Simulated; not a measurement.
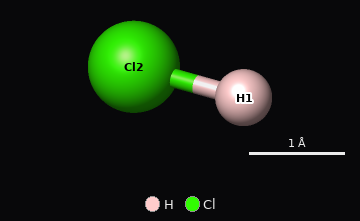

The structure as given in the input (ball-and-stick view, seen at a tilt; atoms are numbered from 1 in the order of the input).

HCl: geometry relaxation

- system: HCl
- method: RKS PBE0-D4/def2-TZVP

Figures and captions count atoms from 1; the log counts them from 0 in places.

Input
```yaml
crystal:
  periodic: [false, false, false]
  atoms:
    - {symbol: H, position_ang: [0.570839, -0.058583, 2.053293]}
    - {symbol: Cl, position_ang: [1.255384, 0.011751, 3.152748]}
basis:
  gaussian: {orbitals: def2-TZVP}
hamiltonian: {xc: pbe0, dispersion: d4}
relax: {f_tol: 0.005, max_steps: 200}
```

Run on 2 threads of Arm Neoverse V1, 23 GiB of memory available, shared host.

Launch command:
```bash
dft run in.yaml --threads 2 --pin off --events-out ev --progress --plain --max-ram 4352MiB
```

What the program printed
```
Functional definition: PBE0
  name "PBE0"
  cite "Adamo & Barone, J. Chem. Phys. 110, 6158 (1999) doi:10.1063/1.478522"
  cite "Perdew, Burke & Ernzerhof, Phys. Rev. Lett. 77, 3865 (1996) doi:10.1103/PhysRevLett.77.3865"
  parent pbe
  parameter a = 0.25
  parameter kappa = 0.804
  parameter beta = 0.06672455060314922
  exchange = (1 - a)*pbe_x(kappa = kappa, mu = beta*pi^2/3) + a*exact_x
  correlation = pbe_c(beta = beta)
312 factors; their error is unknown
mean field evaluation 1: about -12535.0526 eV, gradient 9.4e0 eV
mean field evaluation 2: about -12535.1300 eV, gradient 8.8e0 eV
mean field evaluation 4: about -12535.2726 eV, gradient 2.3e-1 eV
mean field evaluation 8: about -12535.3113 eV, gradient 6.0e-4 eV
mean field -12535.31126456 eV, -460.6641922336 hartree, gradient 4.2e-5 eV, S^2 0.000000; 0 other end points of the search recorded, 0 dependent functions left out
the calculation of the forces begins
reference -12535.31128000 eV, -460.6641928010 hartree; 9, 9 occupied and 34, 34 virtual orbitals, 312 factors
relax step   1: F+E_penalty+E_count = -12535.31585665 eV  Δ(F+E_penalty+E_count) = +0.000e0 eV  max|allowed force component| = 4.750e-1 eV/Å  Δτ_max = 0.0000 Å  (21 SCF iters, accepted)
these checks for a lower state are left out or cut short: starts, cluster_reference, orbital_swaps, neighbouring_geometries, increment
312 factors; their error is unknown
mean field evaluation 16: about -12535.3156 eV, gradient 9.3e-6 eV
mean field -12535.31561940 eV, -460.6643522709 hartree, gradient 9.6e-6 eV, S^2 0.000000; 0 other end points of the search recorded, 0 dependent functions left out
the calculation of the forces begins
reference -12535.31563478 eV, -460.6643528362 hartree; 9, 9 occupied and 34, 34 virtual orbitals, 312 factors
relax step   2: F+E_penalty+E_count = -12535.32020301 eV  Δ(F+E_penalty+E_count) = -4.346e-3 eV  max|allowed force component| = 1.943e-1 eV/Å  Δτ_max = 0.0055 Å  (24 SCF iters, accepted)
these checks for a lower state are left out or cut short: starts, cluster_reference, orbital_swaps, neighbouring_geometries, increment
312 factors; their error is unknown
mean field -12535.31645783 eV, -460.6643830825 hartree, gradient 1.0e-5 eV, S^2 0.000000; 0 other end points of the search recorded, 0 dependent functions left out
the calculation of the forces begins
reference -12535.31647317 eV, -460.6643836464 hartree; 9, 9 occupied and 34, 34 virtual orbitals, 312 factors
relax step   3: F+E_penalty+E_count = -12535.32103557 eV  Δ(F+E_penalty+E_count) = -8.326e-4 eV  max|allowed force component| = 5.904e-3 eV/Å  Δτ_max = 0.0037 Å  (25 SCF iters, accepted)
these checks for a lower state are left out or cut short: starts, cluster_reference, orbital_swaps, neighbouring_geometries, increment
312 factors; their error is unknown
mean field evaluation 32: about -12535.3165 eV, gradient 4.0e-6 eV
mean field -12535.31645820 eV, -460.6643830961 hartree, gradient 4.0e-6 eV, S^2 0.000000; 0 other end points of the search recorded, 0 dependent functions left out
the calculation of the forces begins
reference -12535.31647354 eV, -460.6643836600 hartree; 9, 9 occupied and 34, 34 virtual orbitals, 312 factors
relax step   4: F+E_penalty+E_count = -12535.32103618 eV  Δ(F+E_penalty+E_count) = -6.125e-7 eV  max|allowed force component| = 2.519e-3 eV/Å  Δτ_max = 0.0002 Å  (17 SCF iters, accepted)
```

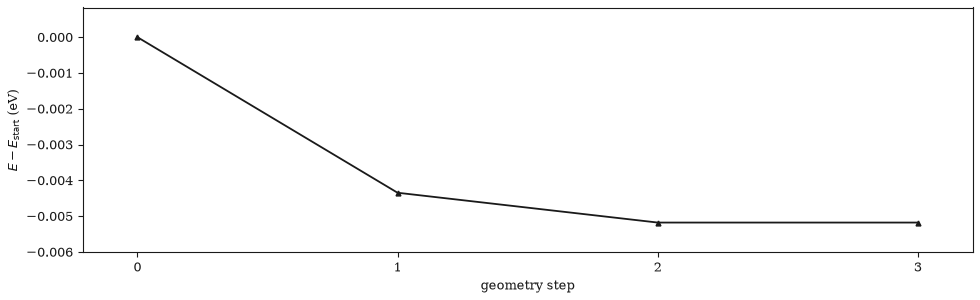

Progress of the relaxation, step by step (the first geometry is step 0 here and step 1 in the log). Over 3 geometry steps the energy falls by 0.005 eV. Largest force component: 0.47 eV/Å at the start, 0.0025 eV/Å at the end. The largest moves after the best rigid fit, 0.009 Å, are those of H1 and Cl2. Largest moves by element: Cl 0.009 Å, H 0.009 Å. Among the contacts that change: H1–Cl2 1.297 → 1.279 Å. (Atoms are counted from 1 in the order of the input.)

```
312 factors; their error is unknown
mean field -12535.31645820 eV, -460.6643830961 hartree, gradient 1.9e-5 eV, S^2 0.000000; 1 other end points of the search recorded, 0 dependent functions left out
the calculation of the forces begins
reference -12535.31647354 eV, -460.6643836600 hartree; 9, 9 occupied and 34, 34 virtual orbitals, 312 factors
Total energy: -12535.32105152 eV, -460.6645518977 hartree
Atom 0 at     0.575614    -0.058092     2.060961 Å, force     0.001568     0.000161     0.002518 eV/Å
Atom 1 at     1.250609     0.011260     3.145080 Å, force    -0.001568    -0.000161    -0.002518 eV/Å
Dipole moment:    -0.138610    -0.014242    -0.222623 e Å
```

Trajectory as extended XYZ (Å, eV, eV/Å), 4 frames, from step=1 to step=4
```
2
Properties=species:S:1:pos:R:3:forces:R:3 step=1 energy=-12535.31586
H     0.5708   -0.0586    2.0533    0.2957   0.0304   0.4750
Cl    1.2554    0.0118    3.1527   -0.2957  -0.0304  -0.4750
2
Properties=species:S:1:pos:R:3:forces:R:3 step=2 energy=-12535.32020
H     0.5737   -0.0583    2.0579    0.1210   0.0124   0.1943
Cl    1.2525    0.0115    3.1481   -0.1210  -0.0124  -0.1943
2
Properties=species:S:1:pos:R:3:forces:R:3 step=3 energy=-12535.32104
H     0.5757   -0.0581    2.0611   -0.0037  -0.0004  -0.0059
Cl    1.2505    0.0113    3.1450    0.0037   0.0004   0.0059
2
Properties=species:S:1:pos:R:3:forces:R:3 step=4 energy=-12535.32104
H     0.5756   -0.0581    2.0610    0.0016   0.0002   0.0025
Cl    1.2506    0.0113    3.1451   -0.0016  -0.0002  -0.0025
```

Results in brief

- outcome: converged
- total energy: −12535.3211 eV
- mean-field energy: −12535.3165 eV
- dispersion energy: −0.0046 eV
- SCF solution under orbital rotations: stable
- largest force (length of the vector) at the end: 0.003 eV/Å
- dipole moment: 1.26 D
- wall time: 0.95 s (CPU time 1.7 s)
- peak memory: 0.4 GiB
